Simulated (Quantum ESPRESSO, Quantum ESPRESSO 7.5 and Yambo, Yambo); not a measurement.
## Excitons of RbCl (Fm-3m): kernels and approximations

Aim: the absorption spectrum of RbCl (Fm-3m) with electron-hole interaction, and what each part of the kernel does.

Method: PBE and many-body steps on it, plane waves, in Quantum ESPRESSO 7.5 and Yambo 5.3.0.

### 1. The structure

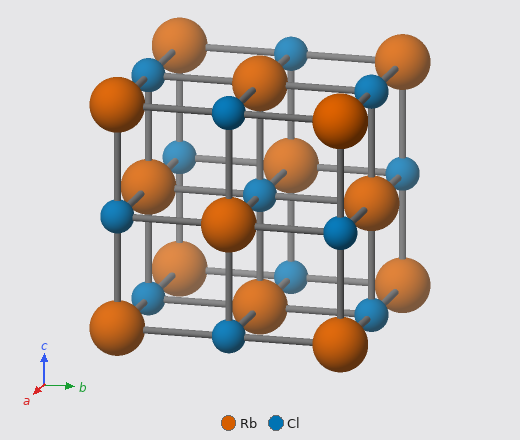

The starting structure, seen slightly off an axis (rubidium orange, chlorine blue). This picture shows the conventional cell, with its axes. Some periodic images of atoms are drawn too.

The cell and positions come from the Crystallography Open Database and are kept as given unless a step says otherwise.

### 2. Empty states on the mesh, 4×4×4 mesh, 304 bands

This step: Quantum ESPRESSO 7.5; DFT, PBE, plane waves, norm-conserving pseudopotentials.

The sums over transitions need many empty states on a uniform mesh; this step solves for them.

pw.in reads:

```
&control
  calculation = 'nscf'
  prefix = 'x'
  outdir = 'o'
  pseudo_dir = 'pseudo'
/
&system
  ibrav = 0
  nat = 2
  ntyp = 2
  ecutwfc = 50.0
  nbnd = 304
  force_symmorphic = .true.
/
&electrons
  conv_thr = 1e-9
  electron_maxstep = 80
  diago_full_acc = .true.
  diago_thr_init = 5e-6
/
ATOMIC_SPECIES
  Rb 85.468 Rb.upf
  Cl 35.45 Cl.upf
CELL_PARAMETERS angstrom
  0.0000000000 3.2895000000 3.2895000000
  3.2895000000 0.0000000000 3.2895000000
  3.2895000000 3.2895000000 -0.0000000000
ATOMIC_POSITIONS crystal
  Rb 0.0000000000 0.0000000000 0.0000000000
  Cl 0.5000000000 0.5000000000 0.5000000000
K_POINTS automatic
  4 4 4 0 0 0
```

Launch:

```bash
> OMP_NUM_THREADS=1 mpirun -n 4 pw.x -nk 4 -in pw.in > pw.out
```

The log of the run:

```text
Program PWSCF v.7.5 starts

     This program is part of the open-source Quantum ESPRESSO suite
     for quantum simulation of materials; please cite
         "P. Giannozzi et al., J. Phys.:Condens. Matter 21 395502 (2009);
         "P. Giannozzi et al., J. Phys.:Condens. Matter 29 465901 (2017);
         "P. Giannozzi et al., J. Chem. Phys. 152 154105 (2020);
     in publications or presentations arising from this work. More details at

     Atomic positions and unit cell read from directory:
     o/x.save/

     Message from routine setup:
[...]
k =-0.3536-0.3536 0.3536 (  2884 PWs)   bands (ev):

[...]
[... 26 further rows ...]
   144.6200 144.6200 144.7594 144.7594 145.0879 145.0879 145.1499 145.1803
   145.1944 145.3337 145.4956 145.4956 146.0852 146.8470 147.7565 147.7565

          k = 0.3536 0.0000 0.0000 (  2858 PWs)   bands (ev):

     [... further k-points ...]

     highest occupied, lowest unoccupied level (ev):     1.0594    6.0622

     XML data file, pseudopotentials, collected wavefunctions

=------------------------------------------------------------------------------=
   JOB DONE.
=------------------------------------------------------------------------------=
```

Run time: 16 s. Hardware: 4 MPI ranks of Intel Xeon 6975P-C (Granite Rapids), shared host; peak memory 0.56 GiB; 63 s of CPU time.

Numbers from this step:

```
gap                                                           : 5.003 eV
k of the valence top                                          : 0, 0, 0
k of the conduction bottom                                    : 0, 0, 0
least direct gap                                              : 5.003 eV
k points computed                                             : 8
lowest point of the top converged band, above the valence top : 144.4895 eV
```

On this mesh the gap is 5.003 eV.

The density comes from a self-consistent run that is not shown.

### 3. Conversion and set-up

This step: Yambo 5.3.0; conversion and set-up on PBE, plane waves, norm-conserving pseudopotentials.

The states are converted to the many-body program's format and the q mesh is built.

Launch:

```bash
> (cd o/x.save; p2y > p2y.log; mv SAVE ../..); yambo > setup.log
```

The log of the run:

```text
 Yambo, version 5.3.0

 [02] CORE Variables Setup
 =========================

  [02.01] Unit cells
  ==================

  Cell kind             :  FCC
  Atoms in the cell     :  Rb  Cl
  number of Rb atoms    :  1
  number of Cl atoms    :  1

  List of atomic masses
  Mass of Rb    :  85.46800
  Mass of Cl    :  35.45000

  List of atomic coordinates    : [cc]
  Rb1       :  0.000000  0.000000  0.000000  order 1
  Cl1       :  6.216254  6.216254  6.216254  order 2

  Alat factors          :  6.216254  6.216254  6.216254 [a.u.]
  Direct lattice volume :  480.4147 [a.u.]
[...]
==========================================

 IBZ Q-points                                      :   8
 BZ  Q-points                                      :   64

 K/Q-points units:
 rlu = crystal or reduced units; cc = cartesian coordinates; iku = interal k-units

 Q [1]          [rlu]:  0.000000  0.000000  0.000000
 Q [2]          [rlu]: -0.83742E-17 -0.83742E-17  0.25000
 Q [3]          [rlu]:  0.16748E-16  0.16748E-16 -0.50000
[...]
Q [7]          [rlu]: -0.19834E-16 -0.50000     -0.50000
 Q [8]          [rlu]:  0.250000 -0.500000 -0.250000

  [03.01] X indexes
  =================

   [03.01.01] Sigma indexes
   ========================

 [06] Game Over & Game summary
```

### 4. Screening and self-energy, 4×4×4 mesh, 304 bands, screening to 210.9 eV

Now the one-shot GW correction: screening in the RPA, then the self-energy of the levels asked for.

This step: G0W0 on PBE, plane waves, norm-conserving pseudopotentials.

gw1.in reads:

```
HF_and_locXC
gw0
dyson
ppa
em1d
rim_cut
RandQpts= 1000000
RandGvec= 1 RL
EXXRLvcs= 50 Ry
VXCRLvcs= 200 Ry
Chimod= "HARTREE"
% BndsRnXp
 1 | 304 |
%
NGsBlkXp= 15.5 Ry
% LongDrXp
 1 | 1 | 1 |
%
% GbndRnge
 1 | 304 |
%
DysSolver= "n"
ExtendOut
PPAPntXp= 27.21138 eV
% QPkrange
 1 | 1 | 7 | 10 |
%
```

Launch:

```bash
> OMP_NUM_THREADS=1 mpirun -n 4 yambo -F gw1.in -J gw1 -C gw1 > gw1.log
```

The log of the run:

```text
 Yambo, version 5.3.0

 [02] CORE Variables Setup
 =========================

  [... cell, symmetries and grids as in the set-up ...]

  [02.05] Energies & Occupations
  ==============================

  [X] === General ===
  [X] Electronic Temperature                        :  0.000000  0.000000 [eV K]
  [X] Bosonic    Temperature                        :  0.000000  0.000000 [eV K]
  [X] Finite Temperature mode                       : no
  [X] El. density                                   :  0.22475E+24 [cm-3]
[...]
Sx RL components                                 :  2891

   QP @ state[ 1 ] K range                          :  1  1
   QP @ state[ 1 ] b range                          :   7  10
   GF energies kind                                 : Perdew, Burke & Ernzerhof(X)+Perdew, Burke & Ernzerhof(C)
   GF WF`s kind                                     : Perdew, Burke & Ernzerhof(X)+Perdew, Burke & Ernzerhof(C)
   Xs energies kind                                 : Perdew, Burke & Ernzerhof(X)+Perdew, Burke & Ernzerhof(C)
   Xs WF`s kind                                     : Perdew, Burke & Ernzerhof(X)+Perdew, Burke & Ernzerhof(C)

 [11] Game Over & Game summary
```

This step gave:

```yaml
g0w0_gap_on_the_points_computed: 7.898 eV
starting_gap_on_the_mesh: 5.003 eV
k_of_the_valence_top: 0, 0, 0
k_of_the_conduction_bottom: 0, 0, 0
least_direct_g0w0_gap_on_the_computed_points: 7.898 eV
```

The gap on the mesh goes from 5.00 eV to 7.90 eV, a correction of +2.89 eV.

The gap opens by 2.895 eV; the next steps shift the empty bands rigidly by 2.895 eV.

### 5. Excitons

Optical absorption needs the electron-hole interaction, solved here in a basis of vertical transitions on the mesh.

This step: Bethe-Salpeter equation on PBE with a scissors shift, plane waves, norm-conserving pseudopotentials.

bse3.in reads:

```
optics
bss
bse
em1s
dipoles
rim_cut
RandQpts= 1000000
RandGvec= 1 RL
Chimod= "HARTREE"
BSKmod= "SEX"
BSEmod= "resonant"
BSSmod= "d"
BSENGexx= 30 Ry
BSENGBlk= 6 Ry
% BSEQptR
 1 | 1 |
%
% BSEBands
 6 | 15 |
%
% BEnRange
 0 | 13 | eV
%
% BDmRange
 0.1 | 0.1 | eV
%
BEnSteps= 131
% BLongDir
 1 | 0 | 0 |
%
% BndsRnXs
 1 | 146 |
%
NGsBlkXs= 6 Ry
% LongDrXs
 1 | 1 | 1 |
%
% KfnQP_E
 2.895 | 1.0 | 1.0 |
%
WRbsWF
```

Launch:

```bash
> OMP_NUM_THREADS=1 mpirun -n 4 yambo -F bse3.in -J bse3 -C bse3 > bse3.log
```

The log of the run:

```text
 Yambo, version 5.3.0

 [02] CORE Variables Setup
 =========================

  [... cell, symmetries and grids as in the set-up ...]

  [02.05] Energies & Occupations
  ==============================

  [X] === General ===
  [X] Electronic Temperature                        :  0.000000  0.000000 [eV K]
  [X] Bosonic    Temperature                        :  0.000000  0.000000 [eV K]
  [X] Finite Temperature mode                       : no
  [X] El. density                                   :  0.22475E+24 [cm-3]
  [X] Fermi Level                                   :  1.059426 [eV]

  [X] === Gaps and Widths ===
  [X] Conduction Band Min                           :  5.002746 [eV]
  [X] Valence Band Max                              :  0.000000 [eV]
  [X] Filled Bands                                  :   8
  [X] Empty Bands                                   :    9  304
  [X] Direct Gap                                    :  5.002746 [eV]
  [X] Direct Gap localized at k                     :  1
  [X] Indirect Gap                                  :  5.002746 [eV]
  [X] Indirect Gap between kpts                     :  1  1
  [X] Last valence band width                       :  0.337909 [eV]
  [X] 1st conduction band width                     :  2.744411 [eV]

 [03] Transferred momenta grid and indexing
 ==========================================

 [BZ sampling] Q-grid is User defined and/or read from the database

 IBZ Q-points                                      :   8
 BZ  Q-points                                      :   64

 K/Q-points units:
 rlu = crystal or reduced units; cc = cartesian coordinates; iku = interal k-units

 Q [1]          [rlu]:  0.000000  0.000000  0.000000
 Q [2]          [rlu]: -0.83742E-17 -0.83742E-17  0.25000
 Q [3]          [rlu]:  0.16748E-16  0.16748E-16 -0.50000
 Q [4]          [rlu]:  0.99171E-17  0.25000      0.25000
 Q [5]          [rlu]:  0.17312E-16  0.25000      0.50000
 Q [6]          [rlu]:  0.16748E-16  0.25000     -0.25000
 Q [7]          [rlu]: -0.19834E-16 -0.50000     -0.50000
 Q [8]          [rlu]:  0.250000 -0.500000 -0.250000

  [03.01] X + BSE indexes
  =======================

   [03.01.01] Sigma indexes
   ========================

 [04] Coloumb potential Random Integration (RIM)
 ===============================================

  [04.01] RIM initialization
  ==========================

  * Diagonal components only detected *

  8 x (sBL volume)        :  0.064541 [a.u.]
  sBZ random points       :  1000000
  Points outside the sBZ  :   7987327
  RL volume               :  0.516325 [a.u.]
  Integrated volume       :  0.517144 [a.u.]

  [04.02] RIM integrals
  =====================

  Gamma point sphere radius             :  0.072760 [a.u.]
  Points outside the sphere             :   799513
  [Int_sBZ(q=0) 1/q^2]*(Vol_sBZ)^(-1/3) =:  7.764325
                                 should be <:  7.795600

  Summary of Coulomb integrals for non-metallic bands |Q|[au] RIM/Bare

  Q [1] 0.100000E-4 0.995988 * Q [2] 0.218838 1.066317
  Q [4] 0.252692 1.064767 * Q [6] 0.357360 1.027506
  Q [5] 0.419042 1.020475 * Q [3] 0.437675 1.018268
  Q [7] 0.505384 1.014976 * Q [8] 0.565036 1.011850

 [05] External/Internal QP corrections
 =====================================

 [QP_apply] Action to be applied: USER defined scissor

  [05.01]  QP corrections report
  ==============================

  [K+QP] === General ===
  [K+QP] Electronic Temperature                     :  0.000000  0.000000 [eV K]
  [K+QP] Bosonic    Temperature                     :  0.000000  0.000000 [eV K]
  [K+QP] Finite Temperature mode                    : no
  [K+QP] El. density                                :  0.22475E+24 [cm-3]
  [K+QP] Fermi Level                                :  0.000000 [eV]

  [K+QP] === Gaps and Widths ===
  [K+QP] Conduction Band Min                        :  7.897746 [eV]
  [K+QP] Valence Band Max                           :  0.000000 [eV]
  [K+QP] Filled Bands                               :   8
  [K+QP] Empty Bands                                :    9  304
  [K+QP] Direct Gap                                 :  7.897746 [eV]
  [K+QP] Direct Gap localized at k                  :  1
  [K+QP] Indirect Gap                               :  7.897746 [eV]
  [K+QP] Indirect Gap between kpts                  :  1  1
  [K+QP] Last valence band width                    :  0.337909 [eV]
  [K+QP] 1st conduction band width                  :  2.744411 [eV]

  [coarse-grid] Minimum Bare Gap        [ev]:  5.002746
  [coarse-grid] Minimum Gap Correction  [ev]:  2.895000

  Eqp @ K [1]
   -23.928      -11.999      -7.9719      -7.9719      -7.9719     -0.63915E-12 -0.54776E-12   0.0000
    7.89775  10.88223  10.88223  10.88223  11.85393  11.85393  14.98673  19.65904
  Eqp @ K [2]
  -23.92027 -12.03092  -7.97804  -7.97804  -7.95840  -0.47872  -0.17515  -0.17515
    9.16042  10.66101  11.63933  11.63933  12.72249  12.72249  16.54662  17.38327
  Eqp @ K [3]
  -23.91227 -12.06221  -7.98406  -7.98406  -7.94545  -0.86098  -0.33791  -0.33791
   10.64216  10.87642  13.05487  13.05487  14.19460  14.19460  14.94162  15.00106
  Eqp @ K [4]
[...]
Eqp @ K [5]
[...]
9.98424  10.84261  12.72919  13.13335  13.35132  13.90874  14.59620  15.25884
  [... 2 further k-points ...]
  Eqp @ K [8]
  -23.90761 -11.98432  -8.15145  -8.15145  -7.95987  -0.44083  -0.23771  -0.23771
   10.56525  10.56525  12.23151  12.26243  14.42583  14.66741  15.12473  15.57885

 [06] Dipoles
 ============

  [06.01] Setup: observables and procedures
  =========================================

  [WARNING] [r,Vnl^pseudo] included in position and velocity dipoles.

  [WARNING] In case H contains other non local terms, these are neglected

 [07] Static Dielectric Matrix
 =============================

 [WR./bse3//ndb.em1s]------------------------------------------------------------
  Brillouin Zone Q/K grids (IBZ/BZ)                :    8   64    8   64
  RL vectors                                       :   3647 [WF]
  Coulomb cutoff potential                         : none
  Electronic Temperature                           :  0.000000 [K]
  Bosonic    Temperature                           :  0.000000 [K]
  Static diel. fun.  energies                      : Perdew, Burke & Ernzerhof(X)+Perdew, Burke & Ernzerhof(C)
  wavefunctions                                    : Perdew, Burke & Ernzerhof(X)+Perdew, Burke & Ernzerhof(C)
  Global Gauge                                     : length
  X matrix size                                    :  137
  X band range                                     :    1  146
  X e/h energy range                               : -1.000000 -1.000000 [eV]
  X Time ordering                                  : T
  X Hxc Kernel                                     : HARTREE
  X Drude frequency                                :  0.000000  0.000000
  X poles                                          :  100.0000 [o/o]
  RL vectors in the sum                            :   3647
  [r,Vnl] included                                 : yes
  Field direction                                  :  0.577350E-5  0.577350E-5  0.577350E-5
  BZ energy Double Grid                            : no
  BZ energy DbGd points                            : 0
  BZ Q point size factor                           : -1.000000
  X Optical Averaged directions                    : none

 [08] Bethe Salpeter Equation driver
 ===================================

  [08.01] Bethe Salpeter Equation @q1
  ===================================

   [08.01.01] Transition pre-analysis @q1
   ======================================

   [08.01.02] Transition Groups build-up @q1
   =========================================

   [BSK] Transition groups (total):  16
   [BSK] Size (resonant):  1344
   [BSK]         (total):  1344
   [BSK] N. of matrices :  1

   [08.01.03] Loading Dipoles @q1
   ==============================

   [08.01.04] Independent Particles properties @q1
   ===============================================

   ==========================================================

   [BSE] Exchange components :  1411
   [BSE] Correlation components :   137   459

    [08.01.05.01] Screened interaction header I/O
    =============================================

    [08.01.05.02] Main kernel loop
    ==============================

    [08.01.05.03] Wave-Function Phases
    ==================================

    [BSE] WF phases found       :  53.43750 [o/o]

   [08.01.06] BSE solver(s) @q1
   ============================

   [08.01.07] Diago Solver @q1
   ===========================

 [11] Game Over & Game summary
```

Numbers from this step:

| Item | Value |
| --- | --- |
| transitions in the window | 1344 |
| direct gap of the transition levels | 7.898 eV |
| lowest state | 6.710 eV |
| first strong exciton (over a fiftieth of the strongest listed) | 6.710 eV |
| binding of the lowest state below the direct gap | 1.188 eV |
| Coulomb term of one mesh cell | 1.126 eV |

The binding is 1.1 times the screened Coulomb term of one mesh cell (1.13 eV), so it is not shown settled.

The lowest state lies at 6.710 eV, 1.188 eV under the direct gap.

Lines within 3 meV are set at the lowest of them, and the highest group, which the list may cut short, is left out; lines within 3 meV are set at the lowest of them, and the highest group, which the list may cut short, is left out. Lines of the exciton spectrum (strongest = 100):

```csv
position (eV),lines merged,"strength, relative"
6.710,3,77
7.604,3,100
7.839,3,0.0
7.970,3,32
8.030,2,0.0
8.051,3,0.0
8.084,1,0.0
8.135,3,0.0
```

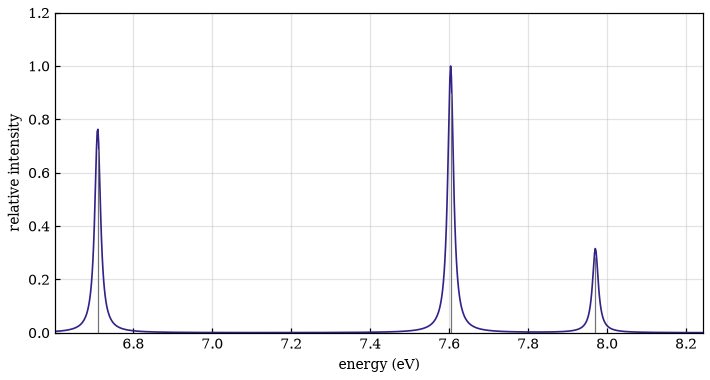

The exciton spectrum, broadened with Lorentzians of width 0.018 eV; bars mark the lines.

The ε₂ has structure finer than the step of the table below, so its rows give means over 0.5 eV, whole bins alone (the curve runs from 0 to 13 eV). Peaks (eV: height): BSE 6.70: 5.43, 7.60: 7.24, 8.60: 1.97, 9.90: 2.77, 10.60: 4.85, 11.10: 5.29, 12.30: 1.87; no electron-hole interaction 9.30: 3.89, 10.20: 2.92, 11.10: 4.79, 11.80: 1.90, 12.50: 4.35, 12.90: 3.76.

Field along x; broadening 0.1 eV; transition window only. Limits: finite bands, cutoff and mesh; no spin-orbit coupling; exciton not shown settled in the k mesh. ε₂ against photon energy; means over each step:

```csv
photon energy (eV),BSE,no electron-hole interaction
0.5,0.00603,0.00358
1.0,0.00688,0.00394
1.5,0.00793,0.00437
2.0,0.00925,0.00486
2.5,0.0110,0.00545
3.0,0.0133,0.00616
3.5,0.0164,0.00703
4.0,0.0211,0.00811
4.5,0.0285,0.00948
5.0,0.0416,0.0113
5.5,0.0703,0.0137
6.0,0.171,0.0173
6.5,1.88,0.0229
7.0,1.45,0.0344
7.5,3.36,0.101
8.0,1.89,0.340
8.5,1.17,0.142
9.0,1.38,0.911
9.5,1.51,1.92
10.0,1.85,1.58
10.5,2.96,2.30
11.0,3.57,3.40
11.5,1.41,1.42
12.0,1.30,1.27
12.5,1.26,3.21
```

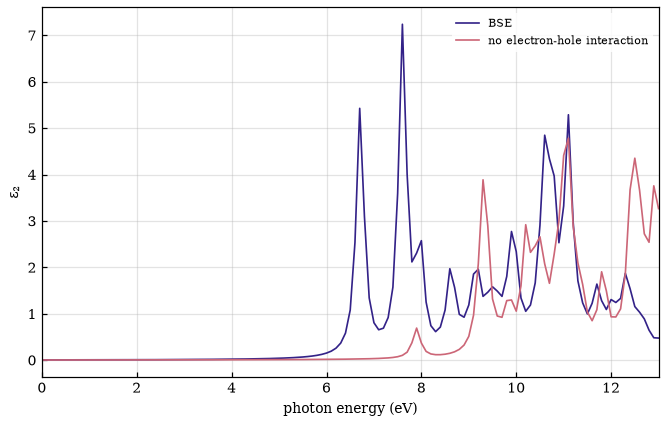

ε₂, plotted against photon energy.

(Part 1 of 3 ends here.)

[Paths, hosts, dates, memory and timing lines, banners, echoed tables and standing remarks are left out of the program output.]

[Logs are printed without paths, hosts, clocks, repeated set-up lines and the standing remarks that a program may print on its own settings, such as how far it seeks lower states.]

[Runs of the session that timed out or met a known fault of the program may be left out.]

[Hosts, paths, dates, database ids (printed as entryN), source tags and the programs' standing remarks are cut or masked in the printed files.]
